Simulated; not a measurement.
# Angle-resolved view of the (111) face of fcc Pd (6-atom slab), part 2 of 3

How far below the vacuum do the levels of the (111) face of fcc Pd (6-atom slab) lie, and where along the normal do they sit?

DFT, PBE, plane-wave PAW, default files, scalar-relativistic (the session's first sound run).

So far, work function, upper face (eV): step 3 (relaxation) 5.24.

**4. Bands by layer**

The main run: bands along the zone's path, each state's share in the top and middle regions, the DOS and the planar potential.

input.yaml reads:

```yaml
crystal:
  lattice:
    - [2.7527666992, 0.0, 0.0]
    - [1.3763833496, 2.3839658922, 0.0]
    - [0.0, 0.0, 24.2381229898]
  atoms:
    - { symbol: Pd, position: [0.0, 0.0, 0.7362699301] }
    - { symbol: Pd, position: [0.3333333333, 0.3333333333, 0.6410141134] }
    - { symbol: Pd, position: [0.6666666667, 0.6666666667, 0.546365484] }
    - { symbol: Pd, position: [0.0, 0.0, 0.453634516] }
    - { symbol: Pd, position: [0.3333333333, 0.3333333333, 0.3589858866] }
    - { symbol: Pd, position: [0.6666666667, 0.6666666667, 0.2637300699] }
kpoints:
  mp_grid: { grid: [18, 18, 1] }
scf:
  occupations: { method: fermi_dirac, width: 0.05 }
  n_extra_bands: 8
hamiltonian:
  xc: pbe
  pseudopotentials: { kind: paw }
output:
  forces: true
  write_potential: true
  volumetric_format: []
  efg: { contact_densities: true }
  dos:
    projected: true
    de: 0.05
    e_range: [-30, 12]
    method: { smearing: { sigma: 0.15, scheme: gaussian } }
  eigenstates:
    kpoints:
      - [-0.33333333, 0.33333333, 0.0]
      - [-0.36666667, 0.31666667, 0.0]
      - [-0.4, 0.3, 0.0]
      - [-0.43333333, 0.28333333, 0.0]
      - [-0.46666667, 0.26666667, 0.0]
      - [0.5, 0.25, 0.0]
      # [... 40 more points ...]
      - [-0.36666667, 0.26666667, 0.0]
      - [-0.35, 0.3, 0.0]
    e_range: [-8.0, 4.0]
    unfold:
      supercell_matrix: [[1, 0, 0], [0, 1, 0], [0, 0, 1]]
      layers:
        axis: 3
        edges: [0.0987, 0.40631, 0.40641, 0.593589, 0.593689, 0.901299]
```

The run is started by

```
dft run input.yaml --threads 2 --pin off --max-ram 6144MiB --backend cpu --events-out ev --progress --plain --runs-dir out
```

Numbers of over 12 decimals in the logs are rounded to 6 here.

Log:

```text
[...]
Crystal: 6 atoms, lattice volume = 159.063 Å³
Basis set: ecut = 420 eV, 3135 PW (Γ), exchange–correlation on 40×40×360 points (8 copies of the dense FFT grid, shifted against one another)
Bands: 62, of which v1, the nominal top of the filled ones, is band 54 counted from 1 (53 counted from 0)
Symmetry: 12 space group operations
[...]
k-points: 37 of 324
[...]
SCF iter   1: F=—  HF=-41836.100061 eV  |F-HF|=—  |Δ(HF+E_count)|=         —  Δρ=1.73e-2  dr2=5.84e0  ethr=1.77e-3  ⟨swp⟩=7.1  Hψ=8704  notcnv=0  defer=3
[...]
SCF iter  11: F=-41836.037456 eV  HF=-41836.037456 eV  |F-HF|=6.05e-9  |Δ(HF+E_count)|=   1.51e-8  Δρ=2.02e-6  dr2=1.43e-8  ethr=9.26e-11  ⟨swp⟩=10.2  Hψ=16180  notcnv=0
SCF 1 converged in 11 iterations: F = -41836.037456 eV  dr2 = 1.43e-8
[...]
SCF converged after 11 iterations
Free energy (F): -41836.037456 eV
[...]
Internal energy: -41835.919719 eV  (E = F + TS)
E sigma→0 (E₀):  -41835.978587 eV
Entropy (-TS):   -0.117736 eV (-19.623 meV/atom)
Fermi energy:    8.679600 eV
[...]
--- Forces (eV/Å), atoms counted from 1 ---
  atom   1  Pd     0.00000000    -0.00000000     0.02236987
  atom   2  Pd     0.00000000    -0.00000000    -0.00282036
  atom   3  Pd     0.00000000     0.00000000     0.25515241
  atom   4  Pd    -0.00000000     0.00000000    -0.25515241
  atom   5  Pd     0.00000000     0.00000000     0.00282036
  atom   6  Pd     0.00000000     0.00000000    -0.02236987
  max |Σ_I F_I| component: 6.94e-18 eV/Å
[...]
atom   1  Pd V_zz =    -5.410732   η = 0.0000   by run symmetry: allowed
            electrostatic potential = -7244.252174 V   contact ρ = 865648.804187 e/Å³
  atom   2  Pd V_zz =    -1.295798   η = 0.0000   by run symmetry: allowed
            electrostatic potential = -7243.947319 V   contact ρ = 865651.196364 e/Å³
  atom   3  Pd V_zz =    -0.702370   η = 0.0000   by run symmetry: allowed
            electrostatic potential = -7243.906490 V   contact ρ = 865653.977792 e/Å³
  atom   4  Pd V_zz =    -0.702370   η = 0.0000   by run symmetry: allowed
            electrostatic potential = -7243.906490 V   contact ρ = 865653.977792 e/Å³
  atom   5  Pd V_zz =    -1.295798   η = 0.0000   by run symmetry: allowed
            electrostatic potential = -7243.947319 V   contact ρ = 865651.196364 e/Å³
  atom   6  Pd V_zz =    -5.410732   η = 0.0000   by run symmetry: allowed
            electrostatic potential = -7244.252174 V   contact ρ = 865648.804187 e/Å³
--- Band table (eV; the first three rows and the last of 37) ---
  k-point 0: bands = [... 50 lower, 7.7797, 7.7797, 7.9055, 8.1387, 8.1387, 8.4560, 8.4560, 8.6116, ... 4 higher]
  k-point 1: bands = [... 50 lower, 7.5830, 7.7792, 7.8807, 8.1384, 8.1975, 8.2581, 8.4568, 8.6159, ... 4 higher]
  k-point 2: bands = [... 50 lower, 7.5560, 7.7103, 7.7792, 7.8799, 8.1356, 8.3404, 8.4580, 8.6274, ... 4 higher]
  k-point 36: bands = [... 50 lower, 8.3246, 8.4637, 8.4637, 8.5119, 14.8638, 14.9052, 14.9052, 15.3220, ... 4 higher]
```

The job ended after 28 s (2 threads of Arm Neoverse V1, shared host; peak memory 0.66 GiB; 55 s of CPU time).

This step gave:

- free energy: -41836.0375 eV
- energy at zero smearing: -41835.9786 eV
- smearing term TS: 0.1177 eV
- Fermi energy: 8.680 eV
- share of occupied states in no projected shell: 0.0631 of the occupied states in the window
- DOS at the Fermi level: 14.10 states/eV/cell
- work function, upper face: 5.263 eV
- work function, lower face: 5.263 eV

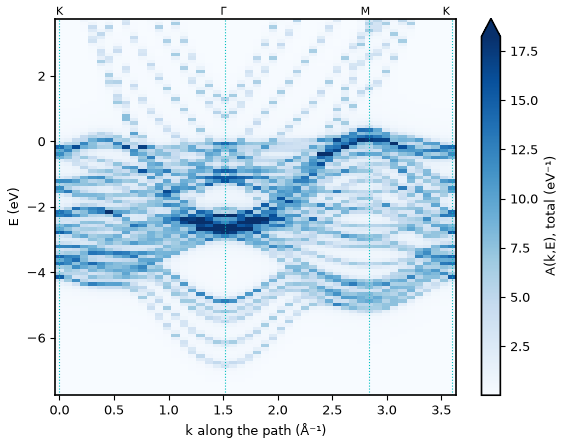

A(k,E), total over k along the path and E. Zero: Fermi level.

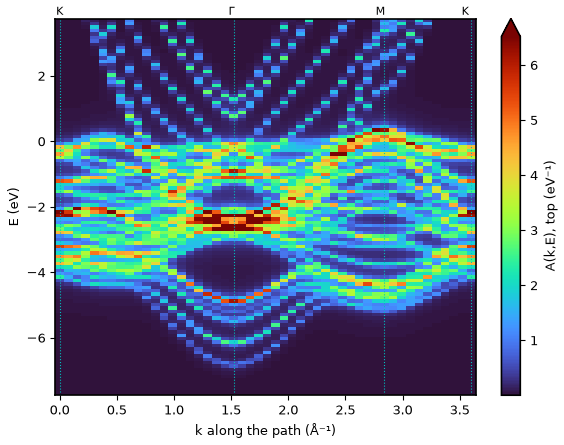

A(k,E), top over k along the path and E. Zero: Fermi level.

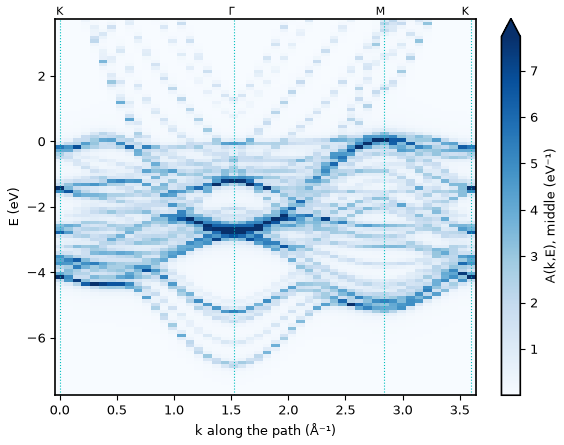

A(k,E), middle over k along the path and E. Zero: Fermi level.

Peaks of A(k,E) at the labelled points: for each region the eleven nearest the zero at most, each over 6 % of that point's highest, and the highest may be left out; weight and spread sum the levels within three half widths or 0.3 eV, so near peaks share levels. Peaks of the spectral function, the first 40 of 99 rows:

```
point  weight on  E (eV)  A (1/eV)  weight near the peak  rms spread of levels (eV)
    K      total   -4.12     17.46                     3                      0.018
    K      total   -3.76     15.98                     6                      0.116
    K      total    -3.5     15.71                     6                      0.116
    K      total   -3.18     13.68                     2                          0
    K      total   -2.76     15.48                     4                      0.088
    K      total   -2.56     8.474                     4                      0.088
    K      total    -2.2     23.67                     4                      0.015
    K      total   -1.48     15.46                     5                      0.117
    K      total   -1.24     13.84                     5                      0.117
    K      total   -0.44     15.33                     6                      0.111
    K      total    -0.2     17.28                     6                      0.111
    K        top    -4.1     3.012                 0.488                      0.015
    K        top   -3.76     5.321                 1.926                      0.122
    K        top    -3.5     5.457                 1.926                      0.122
    K        top   -3.18     6.195                 0.927                          0
    K        top   -2.76     4.536                 1.149                      0.087
    K        top   -2.56     2.489                 1.149                      0.087
    K        top    -2.2      11.6                 1.977                      0.015
    K        top    -1.5     3.717                  1.51                      0.123
    K        top   -1.24     6.222                  1.51                      0.123
    K        top   -0.44     5.994                  2.02                      0.112
    K        top    -0.2     4.628                  2.02                      0.112
    K     middle   -3.76     5.328                 2.148                      0.106
    K     middle    -3.7      4.63                 2.148                      0.106
    K     middle   -3.58     5.727                 2.148                      0.106
    K     middle    -3.5     4.793                 2.148                      0.106
    K     middle   -3.18     1.293                 0.145                          0
    K     middle   -2.78     6.415                 1.702                       0.09
    K     middle   -2.56     3.496                 1.702                       0.09
    K     middle   -1.48     8.216                 1.979                      0.061
    K     middle   -1.44     8.211                 1.979                      0.061
    K     middle   -0.44     3.338                  1.96                      0.098
    K     middle   -0.22       8.4                  1.96                      0.098
    Γ      total   -2.28      25.8                     7                       0.15
    Γ      total   -2.06      7.94                     5                      0.095
    Γ      total   -1.22     15.89                     4                      0.052
    Γ      total   -1.12     16.23                     6                      0.135
    Γ      total    -0.9        15                     5                      0.136
    Γ      total   -0.78     9.394                     5                      0.162
    Γ      total   -0.54     13.95                     3                       0.11
```

The DOS has structure finer than the step of the table below, so its rows give means over 1 eV, whole bins alone (the curve runs from -8.62 to 4.67 eV). Peaks (eV: height): total -4.2: 12.0, -2.4: 16.1, -0.1: 16.7; Pd 4d -4.2: 11.4, -2.4: 15.4, -0.1: 16.0; Pd 5p* 2.0: 1.90, 2.8: 1.83, 3.5: 1.82, 4.4: 1.84; Pd 5s -4.5: 0.0534.

* holds the states left over by the projection beside any projected weight of its own. DOS against E, zero at the Fermi level; means over each step; values in states/eV/cell:

```
E (eV)   total    Pd 4d  Pd 5p*    Pd 5s
    -8       0        0       0        0
    -7  0.0738  0.00102  0.0728   1.3e-6
    -6   0.456   0.0502   0.405   1.6e-4
    -5    4.76     3.94   0.796   0.0270
    -4    10.7     10.2   0.515   0.0313
    -3    11.4     11.0   0.418  0.00562
    -2    13.1     12.4   0.668  0.00432
    -1    12.1     11.5   0.620  0.00378
     0    10.5     9.70   0.749  0.00352
     1    1.53    0.425    1.10  0.00206
     2    1.63    0.235    1.40  0.00107
     3    1.76    0.150    1.61   5.5e-4
     4    1.78   0.0902    1.69   2.6e-4
```

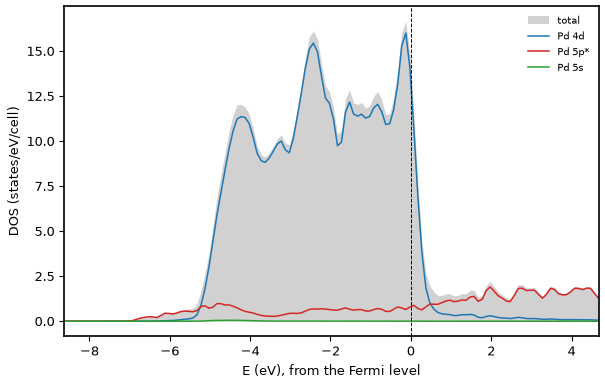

DOS against E.

This run's widths, added to any smearing of the DOS itself: Gaussian 0.2 eV, Lorentzian 0.1 eV plus 0.05 an eV of depth. Table of intensity by binding energy, zero at the Fermi level; values in % of the maximum within 13 eV:

```
binding energy (eV)  21.2 eV  40.8 eV = 60 eV  1486.7 eV  5414.7 eV
                 -1     1.89             1.90       1.88       1.89
                  0     56.0             55.5       56.0       56.1
                  1     85.0             87.8       84.3       84.2
                  2     86.4             88.8       85.9       85.8
                  3     74.2             73.3       74.4       74.5
                  4     70.5             69.1       70.8       71.1
                  5     26.9             23.8       27.6       28.3
                  6     3.16             2.82       3.16       3.49
                  7     1.19             1.10       1.19       1.26
                  8    0.660            0.630      0.663      0.677
```

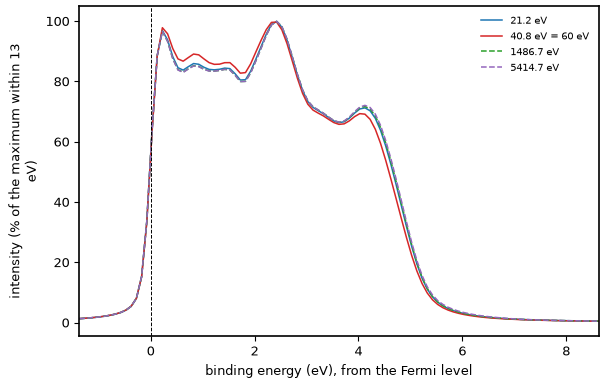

Intensity, plotted against binding energy.

Maxima picked by a test of local sharpness, so broad peaks and shoulders can be missing; peaks within 0.45 eV of a curve's cut are left out. Valence peaks, by row:

```
photon energy (eV)  binding energy (eV)  height (% of the maximum within 13 eV)  main shell  its share (%)
              21.2                  4.1                                   71.31       Pd 4d          99.67
              21.2                  2.4                                     100       Pd 4d          99.74
              21.2                 1.45                                   84.51       Pd 4d          99.68
              21.2                 0.85                                   86.05       Pd 4d          99.69
              21.2                 0.25                                   97.04       Pd 4d          99.71
              40.8                 4.05                                   69.46       Pd 4d          99.97
              40.8                  2.4                                     100       Pd 4d          99.98
              40.8                  1.5                                   86.41       Pd 4d          99.98
              40.8                 0.85                                   89.22       Pd 4d          99.98
              40.8                 0.25                                   98.29       Pd 4d          99.98
                60                 4.05                                   69.46       Pd 4d          99.98
                60                  2.4                                     100       Pd 4d          99.99
                60                  1.5                                   86.41       Pd 4d          99.99
                60                 0.85                                   89.22       Pd 4d          99.99
                60                 0.25                                   98.28       Pd 4d          99.99
              1487                  4.1                                   71.72       Pd 4d          99.71
              1487                  2.4                                     100       Pd 4d           99.8
              1487                 1.45                                   84.09       Pd 4d          99.76
              1487                 0.85                                   85.33       Pd 4d          99.76
              1487                 0.25                                   96.75       Pd 4d          99.78
              5415                  4.1                                   72.08       Pd 4d          98.79
              5415                  2.4                                     100       Pd 4d          99.25
              5415                 1.45                                   84.09       Pd 4d           99.1
              5415                 0.85                                   85.25       Pd 4d          99.11
              5415                 0.25                                   96.73       Pd 4d          99.18
```

The planar mean, electrostatic potential oscillates, so the rows of the table below give means over windows of 2.29 Å about each position, cut where the curve ends. Its maxima inside the range that stand out by 2 % of the span (Å: eV): 7.5: 1.34, 9.8: 1.04, 12.1: 0.704, 14.4: 1.04, 16.7: 1.34. Its minima: 6.3: -18.3, 8.8: -18.5, 11.0: -18.5, 13.2: -18.5, 15.5: -18.5, 17.9: -18.3.

From the Fermi level. Table of planar mean, electrostatic potential by z; means over each step:

```
z (Å)  planar mean, electrostatic potential (eV)
 1.15                                       5.26
 3.44                                       5.20
 5.72                                      -5.92
 8.02                                      -8.09
10.30                                      -8.31
12.59                                      -8.63
14.88                                      -8.29
17.18                                      -8.02
19.46                                       2.60
21.75                                       5.26
24.04                                       5.26
```

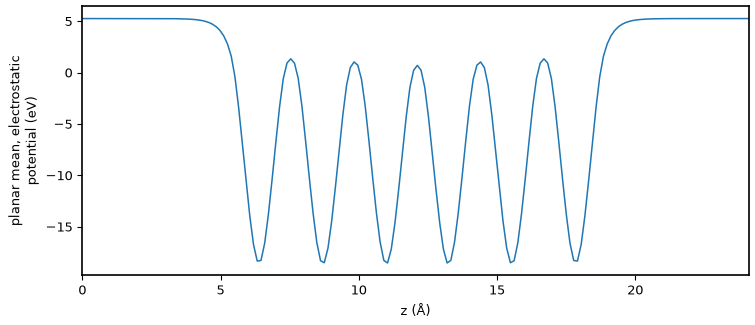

Planar mean, electrostatic potential, plotted against z.

Shapes are the site's partial DOS without matrix elements, which overweights lines from ligand s bands. Table of intensity, Pd L-beta2 by emission energy less the core level's binding energy, zero at the Fermi level; read off at these points:

```
emission energy less the core level's binding energy (eV)  intensity, Pd L-beta2 (% of the unpolarised maximum)
                                                    -8.50                                                  7.69
                                                    -8.00                                                  9.33
                                                    -7.50                                                  11.6
                                                    -7.00                                                  14.7
                                                    -6.50                                                  19.4
                                                    -6.00                                                  26.4
                                                    -5.50                                                  36.7
                                                    -5.00                                                  50.3
                                                    -4.50                                                  65.0
                                                    -4.00                                                  77.3
                                                    -3.50                                                  86.6
                                                    -3.00                                                  94.0
                                                    -2.50                                                  98.9
                                                    -2.12                                                 100.0
                                                    -2.00                                                  99.8
                                                    -1.50                                                  97.1
                                                    -1.00                                                  91.0
                                                    -0.50                                                  80.2
                                                     0.00                                                  63.5
                                                     0.50                                                  45.3
                                                     1.00                                                  31.4
```

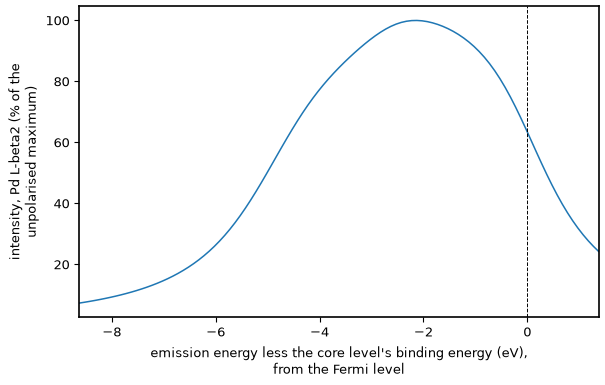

Intensity, Pd L-beta2, plotted against emission energy less the core level's binding energy.

Window up to 4.7 eV. Shell moments, by row:

```
element  shell  occupied states an atom  centre of occupied part (eV)  rms width of occupied part (eV)  centre up to the window's top (eV)  rms width up to the window's top (eV)
     Pd    5p*                   0.6418                        -3.171                            1.915                              0.4741                                  3.203
     Pd     4d                    9.332                        -2.338                            1.423                              -2.158                                  1.563
```

Shapes are the site's partial DOS without matrix elements, which overweights lines from ligand s bands. Emission peaks, by row:

```
      line  energy (eV)  height (%)
Pd L-beta2        -2.15         100
```

The spectra weight each projected shell by its atomic cross section (Dirac–Hartree–Slater) and angular factor, for linear light with the analyser at 10° from the polarisation. Broadening, on top of any smearing of the DOS itself: a Gaussian of 0.2 eV and a Lorentzian of 0.1 eV plus 0.05 times the binding energy (full widths), Fermi edge at 300 K. Each atom is damped by exp[−depth/(λ cos θ)], θ = 0° from the normal, λ from the universal curve. Curves are cut 10 eV under the photon energy, above any shell that the free atom's threshold puts out of reach, or at the lower edge of the window: 8.7 eV at 21.2 eV, 8.7 eV at 40.8 eV, 8.7 eV at 60 eV, 8.7 eV at 1486.7 eV and 8.7 eV at 5414.7 eV. A star in tables and legends marks shells that hold the states left over by the projection (6.3 % of the filled ones), a stand-in for orbitals that the files don't project on. Dipole terms alone, which is rough above 3 keV; no background, satellites or final-state effects.

How the area divides among the shells (%):

```
shell  21.2 eV  40.8 eV  60 eV  1486.7 eV  5414.7 eV
Pd 4d     99.6    100.0  100.0       99.7       98.8
```

[end of part 2 of 3]

[Logs are printed without paths, hosts, clocks, repeated set-up lines and the standing remarks that a program may print on its own settings, such as how far it seeks lower states.]

[Hosts, paths, dates, database ids (printed as entryN), source tags and the programs' standing remarks are cut or masked in the printed files.]

[Maps of the electrostatic potential energy from the program leave out the sawtooth potential of an applied field or a dipole correction, so their vacuum need not be flat; work functions include it.]
